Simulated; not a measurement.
**Single-point calculation of C2H5Br3NNb**

System: C2H5Br3NNb (Nb(NEt)Br3), multiplicity 3.
Method: UKS PBE0-D4/def2-TZVP.

The geometry comes from this level: PBE-D4/def2-SVP.

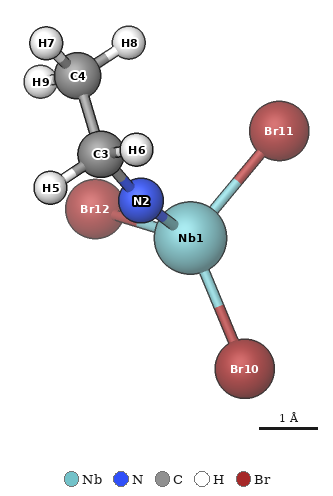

Figure 1. The input geometry (ball-and-stick view, seen at a tilt; atoms are numbered from 1 in the order of the input). Sticks mark near contacts. Bond lengths as drawn: Br–Nb 2.48 to 2.50 Å, C–C 1.53 Å, C–H 1.11 to 1.12 Å, C–N 1.40 Å and N–Nb 1.86 Å.

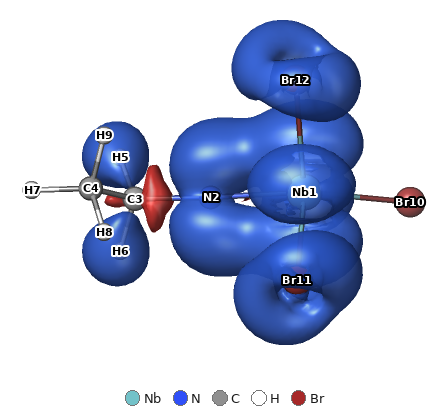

Figure 2. Isosurfaces of the spin density (α minus β) at +0.015 (blue) and −0.015 e/Å³ (red), seen from the side. The unpaired spin (2 electrons) lies mostly on Nb1 (about 0.9), N2 (about 0.6), Br11 (about 0.2) and Br12 (about 0.2), in electrons by Hirshfeld's partition.

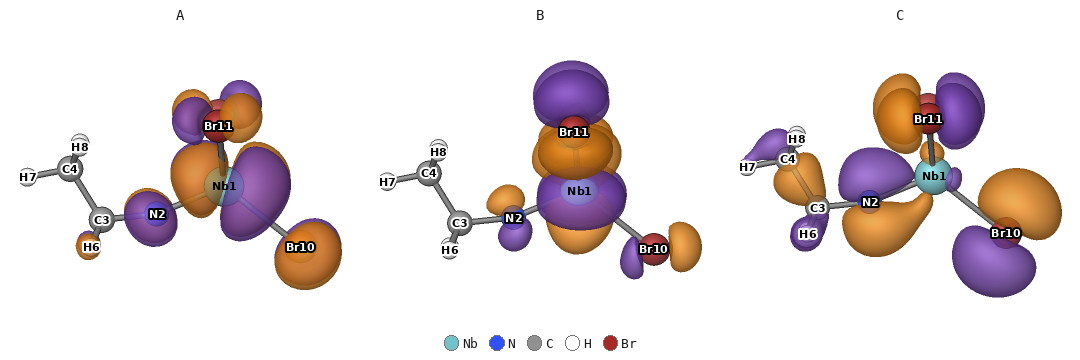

Figure 3. Three frontier orbitals at ±0.08 Å⁻³ᐟ² (orange and purple are the two phases). C is the HOMO−1 (α) (−8.22 eV). B is the HOMO (α) (−5.64 eV). Its weight (Hirshfeld) is mainly on Nb1 (60 %), Br11 (15 %) and Br12 (15 %). A is the LUMO (α) (−2.76 eV). It lies mainly on Nb1 (65 %) and Br10 (15 %). The HOMO–LUMO gap is 2.88 eV between the orbital energies.

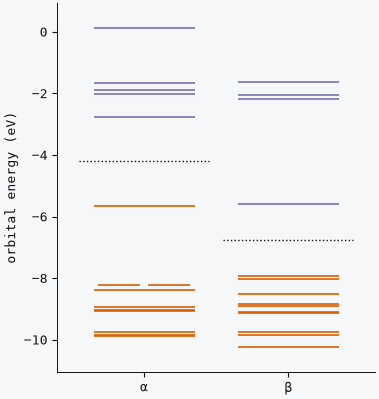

Figure 4. Orbital energies near the frontier for α and β spins; the dotted line parts filled from empty levels, and levels within 0.02 eV of each other stand side by side. α: highest filled −5.64 eV, lowest empty −2.76 eV, 2.88 eV apart; β: highest filled −7.93 eV, lowest empty −5.59 eV, 2.34 eV apart.

The input and output of the run follow.

Input file:
```yaml
crystal:
  periodic: [false, false, false]
  atoms:
    - {symbol: Nb, position_ang: [0.724236, 0.029748, -2.057774]}
    - {symbol: N, position_ang: [0.818079, 0.009787, -0.204977]}
    - {symbol: C, position_ang: [0.496755, -0.004955, 1.158447]}
    - {symbol: C, position_ang: [-0.995407, -0.029289, 1.487098]}
    - {symbol: H, position_ang: [1.038502, -0.870849, 1.626101]}
    - {symbol: H, position_ang: [1.011669, 0.871295, 1.636810]}
    - {symbol: H, position_ang: [-1.155558, -0.043640, 2.583421]}
    - {symbol: H, position_ang: [-1.496681, 0.864685, 1.065847]}
    - {symbol: H, position_ang: [-1.474057, -0.926041, 1.045820]}
    - {symbol: Br, position_ang: [2.821190, 0.031856, -3.381540]}
    - {symbol: Br, position_ang: [-0.892195, 1.889943, -2.469410]}
    - {symbol: Br, position_ang: [-0.896533, -1.822540, -2.489832]}
basis:
  gaussian: {orbitals: def2-TZVP, initial_orbitals: start.molden}
magnetization: {spin_polarized: true, initial_magnetization: 2}
hamiltonian: {xc: pbe0, dispersion: d4}
scf: {omitted_lower_state_checks: [starts]}
output: {orbitals: {seedname: orbitals}}
```

Run as:
```bash
dft run in.yaml --threads 4 --pin off --events-out ev --progress --plain --max-ram 4787MiB
```

The program's output:
```
Functional definition: PBE0
  name "PBE0"
  cite "Adamo & Barone, J. Chem. Phys. 110, 6158 (1999) doi:10.1063/1.478522"
  cite "Perdew, Burke & Ernzerhof, Phys. Rev. Lett. 77, 3865 (1996) doi:10.1103/PhysRevLett.77.3865"
  parent pbe
  parameter a = 0.25
  parameter kappa = 0.804
  parameter beta = 0.06672455060314922
  exchange = (1 - a)*pbe_x(kappa = kappa, mu = beta*pi^2/3) + a*exact_x
  correlation = pbe_c(beta = beta)
these checks for a lower state are left out or cut short: starts
2345 factors; their error is unknown
the host lacks memory for fits, so the integrals are decomposed
2171 factors; integrals over basis functions are off by at most 1.2e-3 eV
mean field evaluation 1: about -215308.6280 eV, gradient 1.6e2 eV
mean field evaluation 2: about -215311.3145 eV, gradient 4.3e0 eV
mean field evaluation 4: about -215311.5081 eV, gradient 3.4e-1 eV
mean field evaluation 8: about -215311.5090 eV, gradient 2.9e-5 eV
mean field -215311.50903117 eV, -7912.5520135129 hartree, gradient 2.3e-6 eV, S^2 2.010572; 0 other end points of the search recorded, 0 dependent functions left out
reference -215311.50907330 eV, -7912.5520150611 hartree; 72, 70 occupied and 235, 237 virtual orbitals, 2171 factors
Total energy: -215311.88356147 eV, -7912.5657772476 hartree
Checks for a lower state left out: starts
```

Results in brief:

- outcome: converged
- total energy: −215311.8836 eV
- mean-field energy: −215311.5091 eV
- dispersion energy: −0.3745 eV
- ⟨S²⟩: 2.011
- SCF solution under orbital rotations: stable
- HOMO (either spin): −5.64 eV
- LUMO (either spin): −5.59 eV
- hardware: 4 threads of Arm Neoverse V2, 23 GiB of memory available, shared host
- wall time: 50 s (CPU time 3.2 min)
- peak memory: 2 GiB
